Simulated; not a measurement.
**C₂F₃N: energies up the ladder**

The task, for C₂F₃N: energies up the ladder.

Computed with an electronic-structure code (the levels named in each step, unless a step's input says otherwise).

**Experimental background.**

NIST CCCBDB Release 22 (SRD 101), experimental dipoles reports, for the gas of C2F3N: dipole moment 1.33 D.

The runs below are set against these values where they give the same quantity.

### Step 1. The starting structure

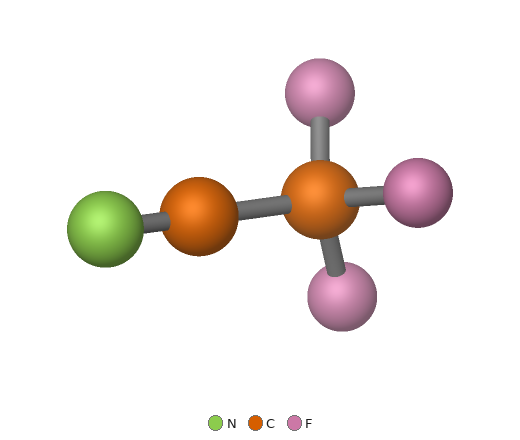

The starting structure, seen from a chosen angle (nitrogen green, carbon orange, fluorine pink).

As a file:

```xyz
6

N     2.3321    0.0252    0.0236
C     1.1938    0.0158    0.0114
C    -0.2832   -0.0023   -0.0030
F    -0.7474   -0.9936   -0.7688
F    -0.7760   -0.1737    1.2266
F    -0.7716    1.1445   -0.4814
```

### Step 2. A rough first relaxation, PBE-D4/def2-SVP

This run stands in another session on the same molecule. It ended at:

```xyz
6

N     2.3544    0.0249    0.0239
C     1.1861    0.0146    0.0116
C    -0.3028   -0.0020   -0.0033
F    -0.7444   -1.0054   -0.7781
F    -0.7739   -0.1754    1.2417
F    -0.7718    1.1590   -0.4873
```

### Step 3. Relaxation, PBE0-D4/def2-TZVPP

This run stands in another session on the same molecule. It ended at:

```xyz
6

N     2.3288    0.0258    0.0234
C     1.1828    0.0136    0.0118
C    -0.2985   -0.0022   -0.0032
F    -0.7369   -0.9926   -0.7684
F    -0.7659   -0.1731    1.2260
F    -0.7627    1.1444   -0.4811
```

### Step 4. Frequencies, PBE0-D4/def2-TZVPP

File input.yaml:

```yaml
crystal:
  periodic: [false, false, false]
  atoms:
    - { symbol: "N", position_ang: [2.32880346, 0.02582154, 0.02336587] }
    - { symbol: C, position_ang: [1.18281786, 0.01360084, 0.01177145] }
    - { symbol: C, position_ang: [-0.29850521, -0.00223903, -0.00320724] }
    - { symbol: F, position_ang: [-0.73692325, -0.9926383, -0.76835962] }
    - { symbol: F, position_ang: [-0.76585604, -0.17310191, 1.22599939] }
    - { symbol: F, position_ang: [-0.76269682, 1.14436687, -0.48110985] }
basis:
  gaussian: { orbitals: def2-TZVPP }
hamiltonian:
  xc: pbe0
  dispersion: d4
phonons: {}
```

On the command line:

```sh
$ dft run input.yaml --threads 4 --pin off --max-ram 10240MiB --backend cpu --events-out ev --progress --plain --runs-dir out
```

Output, cut to the lines that bear on the results:

```text
Warning: RAYON_NUM_THREADS=4 ignored (pool sized by the plan → 4); use --threads N
[...]
Functional definition: PBE0
[...]
983 factors; their error is unknown
[...]
mean field -11706.61982035 eV, -430.2103433660 hartree, gradient 6.4e-5 eV, S^2 0.000000; 0 other end points of the search recorded, 0 dependent functions left out
[...]
reference -11706.61983839 eV, -430.2103440290 hartree; 23, 23 occupied and 163, 163 virtual orbitals, 983 factors
[...]
983 factors; their error is unknown
mean field -11706.61945157 eV, -430.2103298135 hartree, gradient 9.8e-7 eV, S^2 0.000000; 0 other end points of the search recorded, 0 dependent functions left out
[...]
reference -11706.61946962 eV, -430.2103304768 hartree; 23, 23 occupied and 163, 163 virtual orbitals, 983 factors
[...]
983 factors; their error is unknown
mean field -11706.61939609 eV, -430.2103277746 hartree, gradient 9.8e-7 eV, S^2 0.000000; 0 other end points of the search recorded, 0 dependent functions left out
[...]
reference -11706.61941412 eV, -430.2103284372 hartree; 23, 23 occupied and 163, 163 virtual orbitals, 983 factors
[...]
983 factors; their error is unknown
[...]
mean field -11706.61981639 eV, -430.2103432203 hartree, gradient 9.8e-7 eV, S^2 0.000000; 0 other end points of the search recorded, 0 dependent functions left out
[...]
reference -11706.61983443 eV, -430.2103438833 hartree; 23, 23 occupied and 163, 163 virtual orbitals, 983 factors
[...]
983 factors; their error is unknown
[...]
reference -11706.61972922 eV, -430.2103400171 hartree; 23, 23 occupied and 163, 163 virtual orbitals, 983 factors
[...]
983 factors; their error is unknown
[...]
mean field -11706.61978003 eV, -430.2103418841 hartree, gradient 9.8e-7 eV, S^2 0.000000; 0 other end points of the search recorded, 0 dependent functions left out
[...]
reference -11706.61979807 eV, -430.2103425470 hartree; 23, 23 occupied and 163, 163 virtual orbitals, 983 factors
[...]
983 factors; their error is unknown
mean field -11706.61978427 eV, -430.2103420399 hartree, gradient 9.8e-7 eV, S^2 0.000000; 0 other end points of the search recorded, 0 dependent functions left out
[...]
reference -11706.61980231 eV, -430.2103427030 hartree; 23, 23 occupied and 163, 163 virtual orbitals, 983 factors
Total energy: -11706.70394809 eV, -430.2134350033 hartree
Atom 0 at     2.328803     0.025822     0.023366 Å, force    -0.000162     0.000035    -0.000011 eV/Å
Atom 1 at     1.182818     0.013601     0.011771 Å, force     0.000204    -0.000011     0.000006 eV/Å
Atom 2 at    -0.298505    -0.002239    -0.003207 Å, force     0.000072     0.000087    -0.000016 eV/Å
Atom 3 at    -0.736923    -0.992638    -0.768360 Å, force    -0.000082    -0.000012    -0.000053 eV/Å
Atom 4 at    -0.765856    -0.173102     1.225999 Å, force    -0.000064     0.000037     0.000013 eV/Å
Atom 5 at    -0.762697     1.144367    -0.481110 Å, force     0.000032    -0.000136     0.000062 eV/Å
Dipole moment:    -0.294613    -0.003143    -0.002981 e Å
Vibrations: 197.20 197.20 471.95 471.95 526.50 637.43 637.43 826.11 1231.67 1231.72 1250.25 2411.97 cm⁻¹, zero-point energy 0.625587 eV
```

It took 5.1 min on 4 threads of Intel Xeon at 2.50GHz (Skylake/Cascade Lake), shared host; peak memory 0.4 GiB.

Harmonic frequencies (cm⁻¹; negative: imaginary): 197, 197, 472, 472, 527, 637, 637, 826, 1232, 1232, 1250, 2412.

### Step 5. Single point, PBE-D4/def2-TZVPP

input.yaml, as its differences from that of step 4:

```diff
@@ -12,4 +12,3 @@
 hamiltonian:
-  xc: pbe0
+  xc: pbe
   dispersion: d4
-phonons: {}
```

On the command line:

```sh
$ dft run input.yaml --threads 4 --pin off --max-ram 10240MiB --backend cpu --events-out ev --progress --plain --runs-dir out
```

Output:

```text
Warning: RAYON_NUM_THREADS=4 ignored (pool sized by the plan → 4); use --threads N
Engine: dft, x86_64-unknown-linux-gnu
Functional definition: PBE
  parameter kappa = 0.804
  parameter beta = 0.06672455060314922
  exchange = pbe_x(kappa = kappa, mu = beta*pi^2/3)
  correlation = pbe_c(beta = beta)
983 factors; their error is unknown
mean field evaluation 1: about -11700.9470 eV, gradient 5.9e1 eV
mean field evaluation 2: about -11679.5892 eV, gradient 1.1e2 eV
mean field evaluation 4: about -11706.7410 eV, gradient 7.1e0 eV
mean field evaluation 8: about -11706.8216 eV, gradient 1.6e-2 eV
mean field evaluation 16: about -11706.8018 eV, gradient 6.0e-5 eV
mean field -11706.80175415 eV, -430.2170293097 hartree, gradient 5.9e-5 eV, S^2 0.000000; 0 other end points of the search recorded, 0 dependent functions left out
reference -11706.80177801 eV, -430.2170301867 hartree; 23, 23 occupied and 163, 163 virtual orbitals, 983 factors
Total energy: -11706.90326365 eV, -430.2207597152 hartree
```

Wall time 6.6 s (4 threads of Intel Xeon at 2.50GHz (Skylake/Cascade Lake), shared host); peak memory 0.19 GiB.

### Step 6. Single point, r2SCAN-D4/def2-TZVPP

input.yaml, as its differences from that of step 5:

```diff
@@ -12,3 +12,3 @@
 hamiltonian:
-  xc: pbe
+  xc: r2scan
   dispersion: d4
```

On the command line:

```sh
$ dft run input.yaml --threads 4 --pin off --max-ram 10240MiB --backend cpu --events-out ev --progress --plain --runs-dir out
```

Output:

```text
Warning: RAYON_NUM_THREADS=4 ignored (pool sized by the plan → 4); use --threads N
[... 1 set-up line as earlier in the session ...]
Functional definition: r2SCAN
  parameter k0 = 0.174
  parameter k1 = 0.065
  parameter a1 = 4.9479
  exchange = r2scan_x(k0 = k0, k1 = k1, a1 = a1)
  correlation = r2scan_c
983 factors; their error is unknown
mean field evaluation 1: about -11708.1154 eV, gradient 5.6e1 eV
mean field evaluation 2: about -11691.3885 eV, gradient 1.0e2 eV
mean field evaluation 4: about -11713.2058 eV, gradient 6.2e0 eV
mean field evaluation 8: about -11713.2715 eV, gradient 2.5e-1 eV
mean field evaluation 16: about -11713.2526 eV, gradient 2.3e-4 eV
mean field -11713.25256568 eV, -430.4540922609 hartree, gradient 5.1e-5 eV, S^2 0.000000; 0 other end points of the search recorded, 0 dependent functions left out
reference -11713.25257221 eV, -430.4540925010 hartree; 23, 23 occupied and 163, 163 virtual orbitals, 983 factors
Total energy: -11713.27741603 eV, -430.4550054946 hartree
```

Wall time 11 s (4 threads of Intel Xeon at 2.50GHz (Skylake/Cascade Lake), shared host); peak memory 0.22 GiB.

### Step 7. Single point, B3LYP-D4/def2-TZVPP

input.yaml, as its differences from that of step 6:

```diff
@@ -12,3 +12,3 @@
 hamiltonian:
-  xc: r2scan
+  xc: { name: B3LYP }
   dispersion: d4
```

On the command line:

```sh
$ dft run input.yaml --threads 4 --pin off --max-ram 10240MiB --backend cpu --events-out ev --progress --plain --runs-dir out
```

Output:

```text
Warning: RAYON_NUM_THREADS=4 ignored (pool sized by the plan → 4); use --threads N
[... 1 set-up line as earlier in the session ...]
Functional definition: B3LYP
  parameter a0 = 0.2
  parameter ax = 0.72
  parameter ac = 0.81
  exchange = (1 - a0 - ax)*slater_x + ax*b88_x + a0*exact_x
  correlation = (1 - ac)*vwn_rpa_c + ac*lyp_c
983 factors; their error is unknown
mean field evaluation 1: about -11712.7548 eV, gradient 5.9e1 eV
mean field evaluation 2: about -11698.6838 eV, gradient 1.0e2 eV
mean field evaluation 4: about -11718.3280 eV, gradient 6.0e0 eV
mean field evaluation 8: about -11718.3811 eV, gradient 1.3e-1 eV
mean field evaluation 16: about -11718.4090 eV, gradient 2.2e-4 eV
mean field -11718.40901198 eV, -430.6435881674 hartree, gradient 4.2e-5 eV, S^2 0.000000; 0 other end points of the search recorded, 0 dependent functions left out
reference -11718.40919369 eV, -430.6435948450 hartree; 23, 23 occupied and 163, 163 virtual orbitals, 983 factors
Total energy: -11718.57176175 eV, -430.6495691111 hartree
```

Wall time 10 s (4 threads of Intel Xeon at 2.50GHz (Skylake/Cascade Lake), shared host); peak memory 0.38 GiB.

### Step 8. Single point, wB97M-V/def2-TZVPP

input.yaml, as its differences from that of step 7:

```diff
@@ -12,3 +12,2 @@
 hamiltonian:
-  xc: { name: B3LYP }
-  dispersion: d4
+  xc: { name: wB97M-V }
```

On the command line:

```sh
$ dft run input.yaml --threads 4 --pin off --max-ram 10240MiB --backend cpu --events-out ev --progress --plain --runs-dir out
```

Output, cut to the lines that bear on the results:

```text
Warning: RAYON_NUM_THREADS=4 ignored (pool sized by the plan → 4); use --threads N
[...]
Functional definition: wB97M-V
[...]
  gx(w, u) = 1 - cx + cx01*u + cx10*w
  gss(w, u) = css00 + css04*u^4 + css10*w + css20*w^2 + css43*w^4*u^3
  gos(w, u) = cos00 + cos10*w + (cos20 + cos21*u)*w^2 + (cos60 + cos61*u)*w^6
[...]
      + integral(e_c_pw_mod_opposite_spin*gos(b97_w_opposite, b97_u_opposite)) + vv10(b, c)
983 factors; their error is unknown
189 factors; integrals over basis functions are off by at most 1.5e-5 eV
[...]
mean field -11715.82621600 eV, -430.5486721656 hartree, gradient 4.8e-5 eV, S^2 0.000000; 0 other end points of the search recorded, 0 dependent functions left out
reference -11715.82624493 eV, -430.5486732288 hartree; 23, 23 occupied and 163, 163 virtual orbitals, 983 factors
Total energy: -11715.82624493 eV, -430.5486732288 hartree
```

It took 19 s on 4 threads of Intel Xeon at 2.50GHz (Skylake/Cascade Lake), shared host; peak memory 0.48 GiB.

### Step 9. Single point, B2PLYP/def2-TZVPP

input.yaml, as its differences from that of step 8:

```diff
@@ -12,2 +12,2 @@
 hamiltonian:
-  xc: { name: wB97M-V }
+  xc: { name: B2PLYP }
```

On the command line:

```sh
$ dft run input.yaml --threads 4 --pin off --max-ram 10240MiB --backend cpu --events-out ev --progress --plain --runs-dir out
```

Output, cut to the lines that bear on the results:

```text
Warning: RAYON_NUM_THREADS=4 ignored (pool sized by the plan → 4); use --threads N
[...]
Functional definition: B2PLYP
[...]
1235 factors; integrals over basis functions are off by at most 1.3e-3 eV
[...]
mean field -11700.73916096 eV, -429.9942331193 hartree, gradient 5.9e-6 eV, S^2 0.000000; 0 other end points of the search recorded, 0 dependent functions left out
6 core orbitals not correlated: weight in the atoms' cores, before any rotation towards them, 1.000 or more for the frozen orbitals, at most 0.000 for the correlated occupied ones
reference -11700.73927795 eV, -429.9942374186 hartree; 17, 17 occupied and 163, 163 virtual orbitals, 1235 factors
second order -40.18163812 eV of doubles, -0.00000000 eV of singles
Total energy: -11711.58832024 eV, -430.3929323692 hartree
```

Wall time 17 s (4 threads of Intel Xeon at 2.50GHz (Skylake/Cascade Lake), shared host); peak memory 0.41 GiB.

### Step 10. Single point, LDA/def2-TZVPP

input.yaml, as its differences from that of step 9:

```diff
@@ -12,2 +12,2 @@
 hamiltonian:
-  xc: { name: B2PLYP }
+  xc: lda
```

On the command line:

```sh
$ dft run input.yaml --threads 4 --pin off --max-ram 10240MiB --backend cpu --events-out ev --progress --plain --runs-dir out
```

Output:

```text
Warning: RAYON_NUM_THREADS=4 ignored (pool sized by the plan → 4); use --threads N
[... 1 set-up line as earlier in the session ...]
Functional definition: SPW92
  exchange = slater_x
  correlation = pw_c
983 factors; their error is unknown
mean field evaluation 1: about -11630.8419 eV, gradient 5.7e1 eV
mean field evaluation 2: about -11609.8045 eV, gradient 1.1e2 eV
mean field evaluation 4: about -11636.4605 eV, gradient 7.0e0 eV
mean field evaluation 8: about -11636.5390 eV, gradient 2.6e-2 eV
mean field evaluation 16: about -11636.5208 eV, gradient 6.6e-5 eV
mean field -11636.52082207 eV, -427.6342526940 hartree, gradient 6.6e-5 eV, S^2 0.000000; 0 other end points of the search recorded, 0 dependent functions left out
reference -11636.52084431 eV, -427.6342535112 hartree; 23, 23 occupied and 163, 163 virtual orbitals, 983 factors
Total energy: -11636.52084431 eV, -427.6342535112 hartree
```

Wall time 5.7 s (4 threads of Intel Xeon at 2.50GHz (Skylake/Cascade Lake), shared host); peak memory 0.19 GiB.

### Step 11. Single point, PBE0-D4/def2-SVP

input.yaml, as its differences from that of step 10:

```diff
@@ -10,4 +10,5 @@
 basis:
-  gaussian: { orbitals: def2-TZVPP }
+  gaussian: { orbitals: def2-SVP }
 hamiltonian:
-  xc: lda
+  xc: pbe0
+  dispersion: d4
```

On the command line:

```sh
$ dft run input.yaml --threads 4 --pin off --max-ram 10240MiB --backend cpu --events-out ev --progress --plain --runs-dir out
```

Output:

```text
Warning: RAYON_NUM_THREADS=4 ignored (pool sized by the plan → 4); use --threads N
[... 2 set-up lines as earlier in the session ...]
  parameter a = 0.25
[... 2 set-up lines as earlier in the session ...]
  exchange = (1 - a)*pbe_x(kappa = kappa, mu = beta*pi^2/3) + a*exact_x
[... 1 set-up line as earlier in the session ...]
932 factors; their error is unknown
mean field evaluation 1: about -11688.1766 eV, gradient 5.0e1 eV
mean field evaluation 2: about -11677.4949 eV, gradient 8.8e1 eV
mean field evaluation 4: about -11692.6438 eV, gradient 4.1e0 eV
mean field evaluation 8: about -11692.6705 eV, gradient 6.0e-2 eV
mean field -11692.68829082 eV, -429.6983690989 hartree, gradient 4.8e-5 eV, S^2 0.000000; 0 other end points of the search recorded, 0 dependent functions left out
reference -11692.68830181 eV, -429.6983695027 hartree; 23, 23 occupied and 61, 61 virtual orbitals, 932 factors
Total energy: -11692.77241151 eV, -429.7014604771 hartree
```

It took 3 s on 4 threads of Intel Xeon at 2.50GHz (Skylake/Cascade Lake), shared host; peak memory 0.16 GiB.

### Step 12. Single point, PBE-D4/def2-SVP

input.yaml, as its differences from that of step 11:

```diff
@@ -12,3 +12,3 @@
 hamiltonian:
-  xc: pbe0
+  xc: pbe
   dispersion: d4
```

On the command line:

```sh
$ dft run input.yaml --threads 4 --pin off --max-ram 10240MiB --backend cpu --events-out ev --progress --plain --runs-dir out
```

Output, cut to the lines that bear on the results:

```text
Warning: RAYON_NUM_THREADS=4 ignored (pool sized by the plan → 4); use --threads N
[... 6 set-up lines as earlier in the session ...]
932 factors; their error is unknown
mean field evaluation 1: about -11687.8969 eV, gradient 5.1e1 eV
mean field evaluation 2: about -11666.5984 eV, gradient 1.1e2 eV
mean field evaluation 4: about -11692.8367 eV, gradient 6.5e0 eV
mean field evaluation 8: about -11692.9078 eV, gradient 1.5e-1 eV
mean field evaluation 16: about -11692.8486 eV, gradient 4.0e-5 eV
mean field -11692.84857529 eV, -429.7042594446 hartree, gradient 4.0e-5 eV, S^2 0.000000; 0 other end points of the search recorded, 0 dependent functions left out
reference -11692.84859011 eV, -429.7042599891 hartree; 23, 23 occupied and 61, 61 virtual orbitals, 932 factors
Total energy: -11692.95007575 eV, -429.7079895177 hartree
```

Run time: 2 s. Hardware: 4 threads of Intel Xeon at 2.50GHz (Skylake/Cascade Lake), shared host; peak memory 0.12 GiB.

### Step 13. Single point, CCSD(T)/def2-TZVPP

input.yaml, as its differences from that of step 12:

```diff
@@ -10,5 +10,4 @@
 basis:
-  gaussian: { orbitals: def2-SVP }
-hamiltonian:
-  xc: pbe
-  dispersion: d4
+  gaussian: { orbitals: def2-TZVPP }
+correlation:
+  method: ccsd_t
```

On the command line:

```sh
$ dft run input.yaml --threads 4 --pin off --max-ram 10240MiB --backend cpu --events-out ev --progress --plain --runs-dir out
```

Output, cut to the lines that bear on the results:

```text
Warning: RAYON_NUM_THREADS=4 ignored (pool sized by the plan → 4); use --threads N
[...]
Functional definition: HF
[...]
1235 factors; integrals over basis functions are off by at most 1.3e-3 eV
[...]
mean field -11664.50785001 eV, -428.6627570005 hartree, gradient 1.6e-6 eV, S^2 0.000000; 0 other end points of the search recorded, 0 dependent functions left out
6 core orbitals not correlated: weight in the atoms' cores, before any rotation towards them, 1.000 or more for the frozen orbitals, at most 0.000 for the correlated occupied ones
reference -11664.50785001 eV, -428.6627570005 hartree; 17, 17 occupied and 163, 163 virtual orbitals, 1235 factors
second order -33.40882561 eV of doubles, -0.00000000 eV of singles
cycle   1  -32.47311245 eV  change    9.4e-1 eV  update   1.3e-1
[...]
cycle   9  -33.42218693 eV  change   -1.2e-5 eV  update   1.6e-5
perturbative correction -1.28551891 eV, -0.0472419487 hartree
Total energy: -11699.21555585 eV, -429.9382416645 hartree
```

It took 2.2 min on 4 threads of Intel Xeon at 2.50GHz (Skylake/Cascade Lake), shared host; peak memory 2.3 GiB.

### Step 14. Single point, MP2/def2-QZVPP

input.yaml, as its differences from that of step 13:

```diff
@@ -10,4 +10,4 @@
 basis:
-  gaussian: { orbitals: def2-TZVPP }
+  gaussian: { orbitals: def2-QZVPP.json }
 correlation:
-  method: ccsd_t
+  method: mp2
```

On the command line:

```sh
$ dft run input.yaml --threads 4 --pin off --max-ram 10240MiB --backend cpu --events-out ev --progress --plain --runs-dir out
```

Output:

```text
Warning: RAYON_NUM_THREADS=4 ignored (pool sized by the plan → 4); use --threads N
[... 2 set-up lines as earlier in the session ...]
  exchange = exact_x
  correlation = 0
2179 factors; integrals over basis functions are off by at most 7.9e-4 eV
mean field evaluation 1: about -11659.5900 eV, gradient 5.3e1 eV
mean field evaluation 2: about -11659.7519 eV, gradient 5.3e1 eV
mean field evaluation 4: about -11664.8883 eV, gradient 5.8e0 eV
mean field evaluation 8: about -11664.9916 eV, gradient 4.7e-1 eV
mean field -11664.99238050 eV, -428.6805631675 hartree, gradient 1.9e-6 eV, S^2 0.000000; 0 other end points of the search recorded, 0 dependent functions left out
6 core orbitals not correlated: weight in the atoms' cores, before any rotation towards them, 1.000 or more for the frozen orbitals, at most 0.000 for the correlated occupied ones
reference -11664.99238050 eV, -428.6805631675 hartree; 17, 17 occupied and 319, 319 virtual orbitals, 2179 factors
second order -36.24804776 eV of doubles, -0.00000000 eV of singles
Total energy: -11701.24042826 eV, -430.0126543528 hartree
```

Wall time 46 s (4 threads of Intel Xeon at 2.50GHz (Skylake/Cascade Lake), shared host); peak memory 1.4 GiB.

### Step 15. Extrapolation to the basis-set limit

CCSD(T)/CBS estimate, frozen core: MP2 correlation extrapolated, CCSD(T) less MP2 from the smaller set, from def2-TZVPP and def2-QZVPP: mean field -11665.0591 eV, total -11704.7092 eV. The exponents are 7.88 (mean field) and 2.97 (correlation).

### Step 16. Geometries side by side

```tsv
level	N1–C2 (Å)	C2–C3 (Å)	C3–F4 (Å)	rotational constants (MHz)	dipole (D)	highest frequency (cm⁻¹)	CPU time
PBE0-D4/def2-TZVPP	1.1461	1.4815	1.3261	5720.7, 2964.1, 2964.1	1.42	2412	1.9 min
```

Constants are for the commonest isotopes at the equilibrium geometry; times are CPU times of the relaxations.

### Step 17. Total energies

```tsv
level	energy (eV)	CPU time
PBE-D4/def2-TZVPP	-11706.9033	7.8 s
r2SCAN-D4/def2-TZVPP	-11713.2774	16 s
B3LYP-D4/def2-TZVPP	-11718.5718	13 s
wB97M-V/def2-TZVPP	-11715.8262	32 s
B2PLYP/def2-TZVPP	-11711.5883	27 s
LDA/def2-TZVPP	-11636.5208	5.5 s
PBE0-D4/def2-SVP	-11692.7724	4.5 s
PBE-D4/def2-SVP	-11692.9501	3.4 s
CCSD(T)/def2-TZVPP	-11699.2156	6.5 min
MP2/def2-QZVPP	-11701.2404	85 s
CCSD(T)/CBS	-11704.7092	-
```

### Step 18. Summary of results

| quantity | value |
| --- | --- |
| N1–C2 at PBE0-D4/def2-TZVPP | 1.146 Å |
| C2–C3 at PBE0-D4/def2-TZVPP | 1.481 Å |
| C3–F4 at PBE0-D4/def2-TZVPP | 1.326 Å |
| frequencies at PBE0-D4/def2-TZVPP | 197 to 2412 cm⁻¹ |
| energy at CCSD(T)/CBS | -11704.709 eV |

**Reading.** Measured dipole moment of C2F3N: 1.33 D (NIST CCCBDB Release 22 (SRD 101), experimental dipoles). This calculation gives 1.42 D (+6.4 %). That is PBE0-D4/def2-TZVPP. No mode is imaginary, so the geometry is a minimum. These totals serve in differences with atoms or fragments at the same level; alone they don't rank the methods.
